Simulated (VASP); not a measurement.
# VSe2 with PBEsol + U: from relaxation to properties, part 4 of 15

What structure does VSe2 take at this level, and what are its properties? The start is a computed cell from the Materials Project.

VASP 6.6.1, plane waves and PAW; the level of theory is named at each step.

So far, largest spin moment in the PAW sphere (μB): 1.42 in steps 2, 3 and 4.

## 5. Magnetic order: antiferromagnetic, q = (1/2, 1/2, 0)

Level of this step: PBEsol, DFT+U (V d 5 eV), spin-polarised from an antiferromagnetic start; plane waves and PAW (V_sv, Se) (VASP).

Next, a pattern with opposite moments, which needs a doubled cell; q is given in the reciprocal vectors of the primitive cell.

Input file INCAR:

```
SYSTEM = VSe2
PREC = Accurate
ENCUT = 400
EDIFF = 1E-06
NELM = 100
ISMEAR = 0
SIGMA = 0.05
LREAL = .FALSE.
ALGO = Normal
GGA = PS
NBANDS = 34
ISPIN = 2
MAGMOM = 2 -2 0 0 0 0
LDAU = .TRUE.
LDAUTYPE = 2
LDAUL = 2 -1
LDAUU = 5 0
LDAUJ = 0 0
LDAUPRINT = 1
LASPH = .TRUE.
LMAXMIX = 4
LORBIT = 11
LWAVE = .FALSE.
LCHARG = .FALSE.
KPAR = 8
ISIF = 2
```

Input file POSCAR:

```
VSe2
1.0
    6.8526184432      0.0000000000      0.0000000000
    1.7131546108      2.9672708271      0.0000000000
    0.0000000000      0.0000000000      6.3497077700
V Se
2 4
Direct
    0.0000000000      0.0000000000      0.0000000000
    0.5000000000      0.0000000000      0.0000000000
    0.1666666700      0.3333333300      0.7587290600
    0.6666666700      0.3333333300      0.7587290600
    0.8333333300      0.6666666700      0.2412709400
    0.3333333300      0.6666666700      0.2412709400
```

Input file KPOINTS:

```
Automatic mesh
0
Gamma
8 8 4
0 0 0
```

The projector-augmented-wave data sets are V_sv and Se (PBE family, release 64).

Run with:

```console
> mpirun -np 8 vasp_std
```

The program printed:

```text
[... set-up lines as in an earlier step ...]
 entering main loop
       N       E                     dE             d eps       ncg     rms          rms(c)
DAV:   1     0.428785583235E+03    0.42879E+03   -0.22027E+04 14200   0.115E+03
DAV:   2     0.373327429186E+00   -0.42841E+03   -0.40974E+03 13876   0.347E+02
DAV:   3    -0.353563977063E+02   -0.35730E+02   -0.34503E+02 15644   0.900E+01
DAV:   4    -0.363065484317E+02   -0.95015E+00   -0.94456E+00 14578   0.137E+01
DAV:   5    -0.363175002184E+02   -0.10952E-01   -0.10944E-01 14588   0.168E+00    0.299E+01
DAV:   6    -0.390122066614E+02   -0.26947E+01   -0.63599E+01 15016   0.630E+01    0.363E+01
DAV:   7    -0.301811495350E+02    0.88311E+01   -0.66554E+01 14596   0.671E+01    0.122E+01
DAV:   8    -0.294592034667E+02    0.72195E+00   -0.76124E+00 13140   0.136E+01    0.585E+00
DAV:   9    -0.297009425632E+02   -0.24174E+00   -0.25687E+00 13114   0.649E+00    0.303E+00
DAV:  10    -0.298763648685E+02   -0.17542E+00   -0.34421E-01 13072   0.371E+00    0.188E+00
DAV:  11    -0.299792728103E+02   -0.10291E+00   -0.83686E-02 13412   0.224E+00    0.827E-01
DAV:  12    -0.300075677629E+02   -0.28295E-01   -0.21158E-02 14328   0.939E-01    0.564E-01
DAV:  13    -0.300218101969E+02   -0.14242E-01   -0.13035E-02 12682   0.659E-01    0.416E-01
DAV:  14    -0.300333355905E+02   -0.11525E-01   -0.26370E-02 12770   0.967E-01    0.271E-01
DAV:  15    -0.300373070369E+02   -0.39714E-02   -0.66833E-03 12908   0.526E-01    0.178E-01
DAV:  16    -0.300399281978E+02   -0.26212E-02   -0.43668E-03 13554   0.374E-01    0.166E-01
DAV:  17    -0.300416612710E+02   -0.17331E-02   -0.28933E-03 12742   0.294E-01    0.147E-01
DAV:  18    -0.300432827288E+02   -0.16215E-02   -0.30236E-03 12850   0.298E-01    0.138E-01
DAV:  19    -0.300461413771E+02   -0.28586E-02   -0.14643E-02 13440   0.676E-01    0.121E-01
DAV:  20    -0.300489301971E+02   -0.27888E-02   -0.55991E-02 12840   0.133E+00    0.111E-01
DAV:  21    -0.300507526775E+02   -0.18225E-02   -0.31785E-03 14060   0.360E-01    0.637E-02
DAV:  22    -0.300512530836E+02   -0.50041E-03   -0.33657E-03 14248   0.345E-01    0.489E-02
DAV:  23    -0.300515538630E+02   -0.30078E-03   -0.11409E-03 12880   0.196E-01    0.410E-02
DAV:  24    -0.300517118208E+02   -0.15796E-03   -0.48274E-03 13720   0.428E-01    0.408E-02
DAV:  25    -0.300519063266E+02   -0.19451E-03   -0.35608E-04 12644   0.123E-01    0.198E-02
DAV:  26    -0.300519417488E+02   -0.35422E-04   -0.27955E-04 14108   0.116E-01    0.138E-02
DAV:  27    -0.300519554803E+02   -0.13731E-04   -0.17321E-04 14156   0.783E-02    0.895E-03
DAV:  28    -0.300519595363E+02   -0.40560E-05   -0.61636E-05 12872   0.502E-02    0.533E-03
DAV:  29    -0.300519632387E+02   -0.37024E-05   -0.49727E-06 12576   0.150E-02    0.240E-03
DAV:  30    -0.300519636895E+02   -0.45082E-06   -0.91089E-06 11584   0.195E-02
   1 F= -.30051964E+02 E0= -.30051256E+02  d E =-.141569E-02  mag=    -0.0000
```

The job ended after 96 s (8 MPI ranks of Intel Xeon 6975P-C (Granite Rapids), shared host; peak memory 4.1 GiB).

Parts of OUTCAR (step 5):

```text
   k-points           NKPTS =     90   k-points in BZ     NKDIM =     90   number of bands    NBANDS=     34

   ENCUT  =  400.0 eV  29.40 Ry    5.42 a.u.  11.17  5.59 10.35*2*pi/ulx,y,z

   NELECT =      50.0000    total number of electrons

atom =   1  type =  1  l = 2

 onsite density matrix

spin component  1

  0.3501 -0.0630  0.1908 -0.0114 -0.0696
 -0.0630  0.3703 -0.0625 -0.0359 -0.0841
  0.1908 -0.0625  0.7496  0.1083 -0.1102
 -0.0114 -0.0359  0.1083  0.4117 -0.0630
 -0.0696 -0.0841 -0.1102 -0.0630  0.2698

spin component  2

  0.1355  0.0051 -0.0103 -0.1001 -0.0047
  0.0051  0.2274 -0.0024  0.0169 -0.0942
 -0.0103 -0.0024  0.0461  0.0041  0.0059
 -0.1001  0.0169  0.0041  0.2079  0.0051
 -0.0047 -0.0942  0.0059  0.0051  0.1302

 occupancies and eigenvectors

  o =  0.0431  v =  0.0000  0.0000  0.0000  0.0000  0.0000 -0.2644  0.0871 -0.9362 -0.1509  0.1527      0.0000  0.0000  0.0000  0.0000  0.0000  0.0000  0.0000  0.0000  0.0000  0.0000
  o =  0.0633  v =  0.0000  0.0000  0.0000  0.0000  0.0000  0.6397 -0.2886 -0.3483  0.4998 -0.3693      0.0000  0.0000  0.0000  0.0000  0.0000  0.0000  0.0000  0.0000  0.0000  0.0000
  o =  0.0758  v =  0.0000  0.0000  0.0000  0.0000  0.0000  0.4352  0.4264 -0.0000  0.2462  0.7538      0.0000  0.0000  0.0000  0.0000  0.0000  0.0000  0.0000  0.0000  0.0000  0.0000
  o =  0.1550  v = -0.4251 -0.4559 -0.0000 -0.2632 -0.7363  0.0000  0.0000  0.0000  0.0000  0.0000      0.0000  0.0000  0.0000  0.0000  0.0000  0.0000  0.0000  0.0000  0.0000  0.0000
  o =  0.2760  v =  0.0000  0.0000  0.0000  0.0000  0.0000 -0.5205 -0.3989  0.0475  0.6910  0.3005      0.0000  0.0000  0.0000  0.0000  0.0000  0.0000  0.0000  0.0000  0.0000  0.0000
  o =  0.2781  v =  0.7403 -0.1180 -0.4621  0.2044 -0.4274  0.0000  0.0000  0.0000  0.0000  0.0000      0.0000  0.0000  0.0000  0.0000  0.0000  0.0000  0.0000  0.0000  0.0000  0.0000
  o =  0.2888  v =  0.0000  0.0000  0.0000  0.0000  0.0000  0.2462 -0.7538 -0.0000 -0.4352  0.4264      0.0000  0.0000  0.0000  0.0000  0.0000  0.0000  0.0000  0.0000  0.0000  0.0000
  o =  0.4063  v = -0.2845 -0.4678 -0.1299  0.8102  0.1643  0.0000  0.0000  0.0000  0.0000  0.0000      0.0000  0.0000  0.0000  0.0000  0.0000  0.0000  0.0000  0.0000  0.0000  0.0000
  o =  0.4242  v =  0.2632 -0.7363  0.0000 -0.4251  0.4559  0.0000  0.0000  0.0000  0.0000  0.0000      0.0000  0.0000  0.0000  0.0000  0.0000  0.0000  0.0000  0.0000  0.0000  0.0000
  o =  0.8880  v = -0.3478  0.1314 -0.8773 -0.2277  0.2008  0.0000  0.0000  0.0000  0.0000  0.0000      0.0000  0.0000  0.0000  0.0000  0.0000  0.0000  0.0000  0.0000  0.0000  0.0000

atom =   2  type =  1  l = 2

 onsite density matrix

spin component  1

spin component  2

 occupancies and eigenvectors

  o =  0.0431  v = -0.2644  0.0871 -0.9362 -0.1509  0.1527  0.0000  0.0000  0.0000  0.0000  0.0000      0.0000  0.0000  0.0000  0.0000  0.0000  0.0000  0.0000  0.0000  0.0000  0.0000
  o =  0.0633  v =  0.6397 -0.2886 -0.3483  0.4998 -0.3693  0.0000  0.0000  0.0000  0.0000  0.0000      0.0000  0.0000  0.0000  0.0000  0.0000  0.0000  0.0000  0.0000  0.0000  0.0000
  o =  0.0758  v =  0.4352  0.4264 -0.0000  0.2462  0.7538  0.0000  0.0000  0.0000  0.0000  0.0000      0.0000  0.0000  0.0000  0.0000  0.0000  0.0000  0.0000  0.0000  0.0000  0.0000
  o =  0.1550  v =  0.0000  0.0000  0.0000  0.0000  0.0000 -0.4251 -0.4559 -0.0000 -0.2632 -0.7363      0.0000  0.0000  0.0000  0.0000  0.0000  0.0000  0.0000  0.0000  0.0000  0.0000
  o =  0.2760  v = -0.5205 -0.3989  0.0475  0.6910  0.3005  0.0000  0.0000  0.0000  0.0000  0.0000      0.0000  0.0000  0.0000  0.0000  0.0000  0.0000  0.0000  0.0000  0.0000  0.0000
  o =  0.2781  v =  0.0000  0.0000  0.0000  0.0000  0.0000  0.7403 -0.1180 -0.4621  0.2044 -0.4274      0.0000  0.0000  0.0000  0.0000  0.0000  0.0000  0.0000  0.0000  0.0000  0.0000
  o =  0.2888  v =  0.2462 -0.7538 -0.0000 -0.4352  0.4264  0.0000  0.0000  0.0000  0.0000  0.0000      0.0000  0.0000  0.0000  0.0000  0.0000  0.0000  0.0000  0.0000  0.0000  0.0000
  o =  0.4063  v =  0.0000  0.0000  0.0000  0.0000  0.0000 -0.2845 -0.4678 -0.1299  0.8102  0.1643      0.0000  0.0000  0.0000  0.0000  0.0000  0.0000  0.0000  0.0000  0.0000  0.0000
  o =  0.4242  v =  0.0000  0.0000  0.0000  0.0000  0.0000  0.2632 -0.7363  0.0000 -0.4251  0.4559      0.0000  0.0000  0.0000  0.0000  0.0000  0.0000  0.0000  0.0000  0.0000  0.0000
  o =  0.8880  v =  0.0000  0.0000  0.0000  0.0000  0.0000 -0.3478  0.1314 -0.8773 -0.2277  0.2008      0.0000  0.0000  0.0000  0.0000  0.0000  0.0000  0.0000  0.0000  0.0000  0.0000

 E-fermi :   4.3927

 spin component 1
 k-point     1 :       0.0000    0.0000    0.0000
  band No.  band energies     occupation
    ...
     20       2.4531      1.00000
     21       2.7035      1.00000
     22       3.2962      1.00000
     23       4.0741      1.00000
     24       4.1410      1.00000
     25       5.0300      0.00000
     26       5.2593      0.00000
     27       5.2697      0.00000
     28       5.9571      0.00000
     29       6.2237      0.00000
    ...

 k-point     2 :       0.1250    0.0000    0.0000
  band No.  band energies     occupation
    ...
     20       2.4705      1.00000
     21       2.6497      1.00000
     22       3.3138      1.00000
     23       4.0367      1.00000
     24       4.2077      1.00000
     25       4.7439      0.00000
     26       4.9369      0.00000
     27       5.4728      0.00000
     28       5.9722      0.00000
     29       6.2840      0.00000
    ...

  Total        1.9197827      1.1294043      1.7032169     -0.6844878     -0.2499912      0.4335202
  in kB       23.8229307     14.0149819     21.1355266     -8.4939329     -3.1021864      5.3796309
  external PRESSURE =      19.6578131 kB  Pullay stress =       0.0000000 kB

 POSITION                                       TOTAL-FORCE (eV/Angst)
 -----------------------------------------------------------------------------------
      0.00000      0.00000      0.00000         0.000000      0.000000      0.000000
      3.42631      0.00000      0.00000        -0.000000      0.000000      0.000000
      1.71315      0.98909      4.81771        -0.057895      0.033426     -0.346348
      5.13946      0.98909      4.81771        -0.057895      0.033426     -0.346348
      6.85262      1.97818      1.53200         0.057895     -0.033426      0.346348
      3.42631      1.97818      1.53200         0.057895     -0.033426      0.346348
 -----------------------------------------------------------------------------------
    total drift:                                0.000000     -0.000000      0.000000

  FREE ENERGIE OF THE ION-ELECTRON SYSTEM (eV)
  ---------------------------------------------------
  free  energy   TOTEN  =       -30.0519636895 eV

  energy  without entropy=      -30.0505480031  energy(sigma->0) =      -30.05125585

 magnetization (x)
# of ion       s       p       d       tot
------------------------------------------
    1        0.013   0.013   1.399   1.425
    2       -0.013  -0.013  -1.399  -1.425
    3       -0.001  -0.060   0.003  -0.058
    4        0.001   0.060  -0.003   0.058
    5       -0.001  -0.060   0.003  -0.058
    6        0.001   0.060  -0.003   0.058
--------------------------------------------------
tot          0.000   0.000   0.000   0.000

[... 1 part as in an earlier step ...]

[... 14 further parts left out ...]
```

This step gave:

* SCF cycles: 30
* irreducible k-points: 90
* Fermi energy: 4.393 eV
* pressure: 1.966 GPa

Spin moment in the PAW sphere by atom:

```csv
atom,spin moment in the PAW sphere (μB)
V1,1.43
V2,-1.43
Se3,-0.06
Se4,0.06
Se5,-0.06
Se6,0.06
```

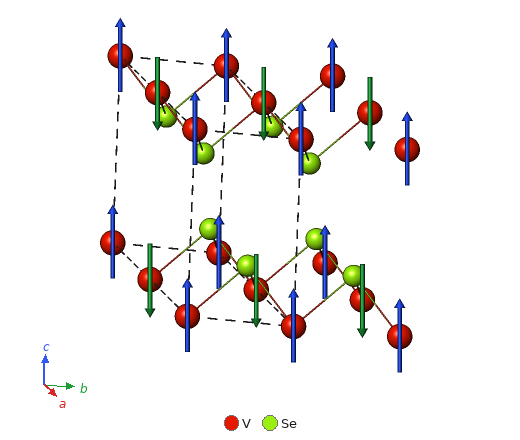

Spin moment in the PAW sphere as arrows, the longest 1.43 μB. Up and down stand for the sign. Arrows give size and sign along the axis of quantisation, drawn up and down the page. The two directions have two colours. Bonds to atoms that aren't drawn are left out. 1×2×1 cells are drawn. Some periodic images of atoms are drawn too.

Force by atom:

```csv
atom,x (eV/Å),y (eV/Å),z (eV/Å),size
V1,0.000,0.000,0.000,0.000
V2,0.000,0.000,0.000,0.000
Se3,-0.058,0.033,-0.346,0.353
Se4,-0.058,0.033,-0.346,0.353
Se5,0.058,-0.033,0.346,0.353
Se6,0.058,-0.033,0.346,0.353
```

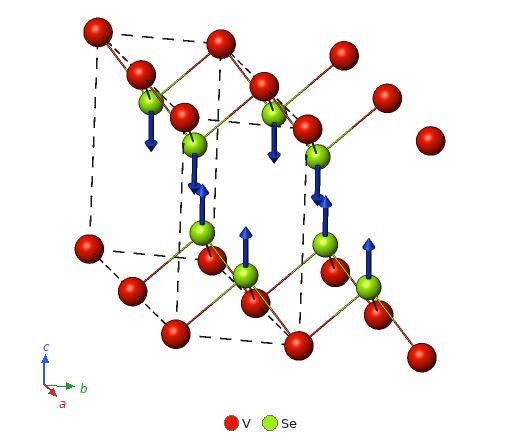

Force as arrows, the longest 0.353 eV/Å. Bonds to atoms that aren't drawn are left out. 1×2×1 cells are drawn. Some periodic images of atoms are drawn too.

The energy lies -1.7 meV an atom from the first pattern. The run ends antiferromagnetic with a largest moment of 1.43 μB, and the mesh shows no gap.

## 6. The orders side by side

This step: collinear orders at PBEsol, DFT+U (V d 5 eV); plane waves and PAW (VASP 6.6.1).

Derived from the runs above.

Patterns, by row:

```csv
start,atoms,energy less that of the first (meV/atom),largest site moment (μB),end state
ferromagnetic,3,0,1.42,ferromagnetic
"antiferromagnetic, q = (0, 0, 1/2)",6,0.5,1.42,antiferromagnetic
"antiferromagnetic, q = (1/2, 1/2, 1/2)",6,-1.4,1.42,antiferromagnetic
"antiferromagnetic, q = (1/2, 1/2, 0)",6,-1.7,1.43,antiferromagnetic
```

The session goes on in this state: antiferromagnetic, q = (1/2, 1/2, 1/2). It is not the lowest: another run lies 0.30 meV an atom lower. Differences this small don't decide the order on unrelaxed cells.

(Part 4 of 15 ends here.)

[Lines on the potential files, build, host, timing and source positions are cut from VASP's logs without a mark.]

[Logs are printed without paths, hosts, clocks, repeated set-up lines and the standing remarks that a program may print on its own settings, such as how far it seeks lower states.]

[Hosts, paths, dates, database ids (printed as entryN), source tags and the programs' standing remarks are cut or masked in the printed files.]

[A measured line is paired with the nearest computed mode of its activity, which favours agreement.]

[In band tables of VASP the shares of atoms and orbitals are scaled to a sum of 1 inside the atoms' spheres.]
